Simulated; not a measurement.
**BSiH (singlet): one geometry, many settings at distance Si1–B2 = 2.857 Å**

Aim: run BSiH (singlet) at one geometry under a spread of methods and options, and see what each costs and gives.

Method: the settings change from run to run; program: unnamed code, Gaussian basis.

24 further runs of the same task are left out: 3 for a known fault of the program, 15 that didn't finish, 6 set aside as unsound or not needed.

**1. What is computed**

The geometry derives from a PBE0/def2-TZVP stationary point (not a proven minimum). One bond is set to the value named and the two fragments are kept rigid.

3 atoms, charge 0, spin multiplicity 1.

Atoms are counted from 1 here; the program's logs count them from 0.

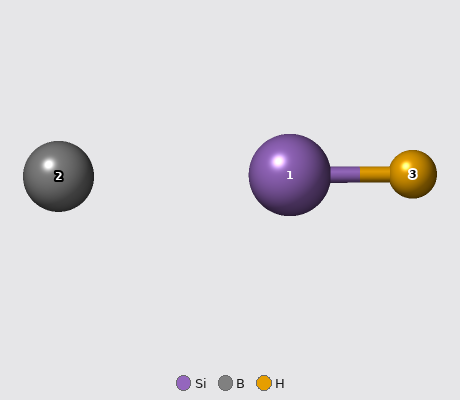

The geometry (silicon purple, boron grey, hydrogen amber); atoms are numbered from 1 in the order of the file.

**2. CCSD on RHF/STO-3G**

The input, in.yaml:

```yaml
crystal:
  periodic: [false, false, false]
  atoms:
    - {symbol: Si, position_ang: [0.000000, 0.000000, -0.447045]}
    - {symbol: B, position_ang: [0.000000, 0.000000, 2.409955]}
    - {symbol: H, position_ang: [0.000000, 0.000000, -1.962910]}
basis:
  gaussian: {orbitals: STO-3G}
magnetization: {spin_polarized: false}
correlation: {method: ccsd, electrons: valence, diis_vectors: 4}
accuracy: high
```

Command:

```
dft run in.yaml --threads 1 --pin off --events-out ev --progress --plain --max-ram 2393MiB
```

The program printed (excerpt; [...] marks lines left out):

```text
Functional definition: HF
  name "HF"
  cite "Fock, Z. Phys. 61, 126 (1930) doi:10.1007/BF01340294"
  parent pbe
[...]
233 factors; integrals over basis functions are off by at most 2.5e-8 eV
[...]
mean field -8437.42422371 eV, -310.0696211299 hartree, gradient 8.6e-9 eV, S^2 0.000000; 10 other end points of the search recorded, 0 dependent functions left out; unrestricted orbitals would lower it
[...]
determinant -8437.42422371 eV, -310.0696211299 hartree, with singles and doubles -8442.40629165 eV, -310.2527087496 hartree
determinant -8435.46393478 eV, -309.9975818404 hartree, with singles and doubles -8441.16504300 eV, -310.2070937031 hartree
determinant -8435.31588070 eV, -309.9921409534 hartree, with singles and doubles -8439.52564385 eV, -310.1468468955 hartree
determinant -8427.35742084 eV, -309.6996729478 hartree, with singles and doubles -8430.32514686 eV, -309.8087348673 hartree
unrestricted determinant -8441.25745127 eV, -310.2104896443 hartree, S^2 1.0052
6 core orbitals not correlated: weight in the atoms' cores, before any rotation towards them, 1.000 or more for the frozen orbitals, at most 0.000 for the correlated occupied ones
reference -8437.42422371 eV, -310.0696211299 hartree; 4, 4 occupied and 5, 5 virtual orbitals, 233 factors
second order -3.65640890 eV of doubles, -0.00000000 eV of singles
cycle   1  -3.12826232 eV  change    -1.2e0 eV  update   1.6e-1
[...]
cycle  46  -5.82204226 eV  change  -6.5e-10 eV  update  1.9e-10
WARN: these amplitudes may be one of several solutions (largest doubles amplitude 0.80, level shift 8.18 eV)
Total energy: -8443.24626597 eV, -310.2835772365 hartree
```

Run time: 0.66 s. Hardware: 1 thread of Arm Neoverse V1, shared host.

From the report: correlation -5.8220 eV; T1 0.058; largest double amplitude 0.80. The report flags that the cluster equations may have other roots.

**3. CCSDT(Q)/B on RHF/6-31++G****

in.yaml: that of step 2 with these lines changed.

```diff
@@ -7,5 +7,6 @@
 basis:
-  gaussian: {orbitals: STO-3G}
+  gaussian: {orbitals: "6-31++G**"}
 magnetization: {spin_polarized: false}
-correlation: {method: ccsd, electrons: valence, diis_vectors: 4}
-accuracy: high
+hamiltonian: {pseudopotentials: {relativity: scalar}}
+correlation: {method: ccsdt_q_b, electrons: outside_noble_gas}
+scf: {omitted_lower_state_checks: [cluster_reference]}
```

The command is unchanged.

The program printed (excerpt; [...] marks lines left out):

```text
Functional definition: HF
  name "HF"
  cite "Fock, Z. Phys. 61, 126 (1930) doi:10.1007/BF01340294"
  parent pbe
[...]
729 factors; integrals over basis functions are off by at most 2.0e-7 eV
[...]
mean field -8555.96483809 eV, -314.4259083585 hartree, gradient 1.9e-6 eV, S^2 0.000000; 5 other end points of the search recorded, 0 dependent functions left out; unrestricted orbitals would lower it
6 core orbitals not correlated: weight in the atoms' cores, before any rotation towards them, 1.000 or more for the frozen orbitals, at most 0.000 for the correlated occupied ones
reference -8555.96483809 eV, -314.4259083585 hartree; 4, 4 occupied and 38, 38 virtual orbitals, 729 factors
second order -4.02212753 eV of doubles, -0.00000000 eV of singles
cycle   1  -4.54249528 eV  change   -6.6e-1 eV  update   1.9e-1
[...]
cycle  34  -5.79817784 eV  change    8.5e-7 eV  update   5.3e-7
perturbative correction -0.05618421 eV, -0.0020647317 hartree
WARN: these amplitudes may be one of several solutions (largest doubles amplitude 0.48, level shift 0.54 eV)
Total energy: -8561.81920014 eV, -314.6410521956 hartree
Relativity: scalar
Checks for a lower state left out: cluster_reference
```

Wall time 10 s (1 thread of Arm Neoverse V1, shared host).

From the report: correlation -5.8544 eV; T1 0.074; largest double amplitude 0.48. The report flags that the cluster equations may have other roots.

**4. CCSDT(Q)/B on UHF/6-31G**

The input, in.yaml:

```yaml
crystal:
  periodic: [false, false, false]
  atoms:
    - {symbol: Si, position_ang: [0.000000, 0.000000, -0.447045]}
    - {symbol: B, position_ang: [0.000000, 0.000000, 2.409955]}
    - {symbol: H, position_ang: [0.000000, 0.000000, -1.962910]}
basis:
  gaussian: {orbitals: 6-31G}
magnetization: {spin_polarized: true, initial_magnetization: 0}
correlation: {method: ccsdt_q_b, electrons: valence}
```

The command is unchanged.

The program printed (excerpt; [...] marks lines left out):

```text
Functional definition: HF
  name "HF"
  cite "Fock, Z. Phys. 61, 126 (1930) doi:10.1007/BF01340294"
  parent pbe
[...]
497 factors; integrals over basis functions are off by at most 9.7e-8 eV
[...]
mean field -8541.93543375 eV, -313.9103372583 hartree, gradient 2.7e-6 eV, S^2 1.009238; 33 other end points of the search recorded, 0 dependent functions left out
determinant -8541.93543375 eV, -313.9103372583 hartree, with singles and doubles -8544.55529054 eV, -314.0066152197 hartree
determinant -8541.84848891 eV, -313.9071420945 hartree, with singles and doubles -8544.37748181 eV, -314.0000808693 hartree
determinant -8541.15968206 eV, -313.8818289098 hartree, with singles and doubles -8543.68228337 eV, -313.9745327981 hartree
determinant -8541.05761322 eV, -313.8780779490 hartree, with singles and doubles -8544.47376095 eV, -314.0036190625 hartree
[...]
determinant -8541.05761322 eV, -313.8780779490 hartree, with singles and doubles -8544.50089046 eV, -314.0046160535 hartree
determinant -8540.36414765 eV, -313.8525935594 hartree, with singles and doubles -8544.27725984 eV, -313.9963977801 hartree
6 core orbitals not correlated: weight in the atoms' cores, before any rotation towards them, 1.000 or more for the frozen orbitals, at most 0.000 for the correlated occupied ones
reference -8541.93543375 eV, -313.9103372583 hartree; 4, 4 occupied and 14, 14 virtual orbitals, 497 factors
second order -1.56156081 eV of doubles, -0.00000000 eV of singles
cycle   1  -2.09333139 eV  change   -5.3e-1 eV  update   8.8e-2
[...]
cycle  56  -3.10370975 eV  change    5.9e-7 eV  update   3.0e-7
perturbative correction -0.15428896 eV, -0.0056700148 hartree
WARN: the results are in doubt because among natural orbitals full CI differs from the method by +0.436 eV
Total energy: -8545.19343246 eV, -314.0300665027 hartree
In doubt: among natural orbitals full CI differs from the method by +0.436 eV
```

Wall time 7.5 s (1 thread of Arm Neoverse V1, shared host).

From the report: ⟨S²⟩ of the determinant 1.009 (pure singlet: 0.00); correlation -3.2580 eV; T1 0.204; largest double amplitude 1.02. The determinant is far from a pure spin state, so its energy mixes those of several spin states (harmless only where they are near-degenerate, as at dissociation). The program marks this result as in doubt; its last lines say why.

**5. BCCD(T) on RHF/aug-cc-pVDZ**

The input, in.yaml:

```yaml
crystal:
  periodic: [false, false, false]
  atoms:
    - {symbol: Si, position_ang: [0.000000, 0.000000, -0.447045]}
    - {symbol: B, position_ang: [0.000000, 0.000000, 2.409955]}
    - {symbol: H, position_ang: [0.000000, 0.000000, -1.962910]}
basis:
  gaussian: {orbitals: aug-cc-pVDZ, fitting: {mean_field: def2-universal-jkfit}}
magnetization: {spin_polarized: false}
correlation: {method: bccd_t, electrons: outside_noble_gas}
scf: {lower_state_search: light}
output: {forces: true}
```

Same command.

The program printed (excerpt; [...] marks lines left out):

```text
Functional definition: HF
  name "HF"
  cite "Fock, Z. Phys. 61, 126 (1930) doi:10.1007/BF01340294"
  parent pbe
[...]
221 factors; integrals over basis functions are off by at most 3.6e-1 eV
[...]
mean field -8541.55073960 eV, -313.8962000091 hartree, gradient 2.6e-6 eV, S^2 0.000000; 3 other end points of the search recorded, 0 dependent functions left out; unrestricted orbitals would lower it
[...]
determinant -8541.55073960 eV, -313.8962000091 hartree, with singles and doubles -8547.29029726 eV, -314.1071248629 hartree
determinant -8538.07519471 eV, -313.7684760904 hartree, with singles and doubles -8543.26435418 eV, -313.9591741837 hartree
unrestricted determinant -8543.27735921 eV, -313.9596521096 hartree, S^2 1.0383
6 core orbitals not correlated: weight in the atoms' cores, before any rotation towards them, 1.000 or more for the frozen orbitals, at most 0.000 for the correlated occupied ones
reference -8541.55073960 eV, -313.8962000091 hartree; 4, 4 occupied and 49, 49 virtual orbitals, 221 factors
second order -4.40199973 eV of doubles, -0.00000000 eV of singles
cycle   1  -5.03503328 eV  change   -6.9e-1 eV  update   1.6e-1
[...]
cycle  19  -5.74297614 eV  change   -1.7e-6 eV  update   8.0e-7
perturbative correction -0.48018683 eV, -0.0176465407 hartree
WARN: these amplitudes may be one of several solutions (largest doubles amplitude 0.35, level shift 0.19 eV)
[...]
Total energy: -8547.77390257 eV, -314.1248970301 hartree
Atom 0 at     0.000000     0.000000    -0.447045 Å, force     0.000000     0.000000     1.056645 eV/Å
Atom 1 at     0.000000     0.000000     2.409955 Å, force    -0.000000     0.000000    -0.680867 eV/Å
Atom 2 at     0.000000     0.000000    -1.962910 Å, force     0.000000    -0.000000    -0.375778 eV/Å
Dipole moment:     0.000000     0.000000    -0.204511 e Å
```

Run time: 5.5 s. Hardware: 1 thread of Arm Neoverse V1, shared host.

From the report: correlation -6.2232 eV; largest double amplitude 0.35. The report flags that the cluster equations may have other roots.

**6. BCCD on UHF/6-31++G****

The input, in.yaml:

```yaml
crystal:
  periodic: [false, false, false]
  atoms:
    - {symbol: Si, position_ang: [0.000000, 0.000000, -0.447045]}
    - {symbol: B, position_ang: [0.000000, 0.000000, 2.409955]}
    - {symbol: H, position_ang: [0.000000, 0.000000, -1.962910]}
basis:
  gaussian: {orbitals: "6-31++G**", fitting: {mean_field: def2-universal-jkfit}}
magnetization: {spin_polarized: true, initial_magnetization: 0}
correlation: {method: bccd, electrons: outside_noble_gas}
output: {forces: true}
```

Launched as before.

The program printed (excerpt; [...] marks lines left out):

```text
Functional definition: HF
  name "HF"
  cite "Fock, Z. Phys. 61, 126 (1930) doi:10.1007/BF01340294"
  parent pbe
[...]
221 factors; integrals over basis functions are off by at most 3.5e-1 eV
[...]
mean field -8542.66258771 eV, -313.9370596737 hartree, gradient 8.1e-7 eV, S^2 1.026154; 33 other end points of the search recorded, 0 dependent functions left out
determinant -8542.66258771 eV, -313.9370596737 hartree, with singles and doubles -8546.62824392 eV, -314.0827948512 hartree
determinant -8542.57315000 eV, -313.9337728983 hartree, with singles and doubles -8546.51904562 eV, -314.0787818878 hartree
determinant -8541.91723706 eV, -313.9096685425 hartree, with singles and doubles -8545.97322116 eV, -314.0587232091 hartree
determinant -8541.66220181 eV, -313.9002961700 hartree, with singles and doubles -8546.40256881 eV, -314.0745014439 hartree
[...]
determinant -8540.96455233 eV, -313.8746580244 hartree, with singles and doubles -8546.28861654 eV, -314.0703137755 hartree
6 core orbitals not correlated: weight in the atoms' cores, before any rotation towards them, 1.000 or more for the frozen orbitals, at most 0.000 for the correlated occupied ones
reference -8542.66258771 eV, -313.9370596737 hartree; 4, 4 occupied and 38, 38 virtual orbitals, 221 factors
second order -2.81155133 eV of doubles, -0.00000000 eV of singles
cycle   1  -3.97592329 eV  change   -4.7e-3 eV  update   2.9e-2
[...]
cycle  30  -3.94830953 eV  change   -1.4e-8 eV  update   7.7e-8
[...]
Total energy: -8546.61089724 eV, -314.0821573727 hartree
Atom 0 at     0.000000     0.000000    -0.447045 Å, force     0.000000    -0.000000     0.449067 eV/Å
Atom 1 at     0.000000     0.000000     2.409955 Å, force    -0.000000    -0.000000    -0.436403 eV/Å
Atom 2 at     0.000000     0.000000    -1.962910 Å, force     0.000000     0.000000    -0.012664 eV/Å
Dipole moment:     0.000000    -0.000000    -0.156915 e Å
```

It took 14 s on 1 thread of Arm Neoverse V1, shared host.

From the report: ⟨S²⟩ of the determinant 1.026 (pure singlet: 0.00); correlation -3.9483 eV; largest double amplitude 0.10. The determinant is far from a pure spin state, so its energy mixes those of several spin states (harmless only where they are near-degenerate, as at dissociation).

**7. The runs in one table**

Where basis and cores are those of an earlier FCI/6-31G run (-8544.6757 eV), and the state is the same kind, the miss against it is given. † marks a result that the program doubts.

```csv
level,correlated,functions,energy (eV),from FCI (meV),time
CCSD on RHF/STO-3G †,valence,15,-8443.2463,,0.66 s
CCSDT(Q)/B on RHF/6-31++G** (relativity set) †,outside noble gas,48,-8561.8192,,10 s
CCSDT(Q)/B on UHF/6-31G †,valence,24,-8545.1934,-517.8,7.5 s
BCCD(T) on RHF/aug-cc-pVDZ †,outside noble gas,59,-8547.7739,,5.5 s
BCCD on UHF/6-31++G**,outside noble gas,48,-8546.6109,,14 s
```

**8. Outcome**

| quantity | value |
| --- | --- |
| runs | 5 |
| quickest | CCSD on RHF/STO-3G †, 0.66 s |
| slowest | BCCD on UHF/6-31++G**, 14 s |

In words: Total energies in different bases, with other cores or another treatment of relativity can't be set against each other. BCCD on UHF/6-31++G** took 20 times as long as CCSD on RHF/STO-3G †; the jobs differ in more than the method.
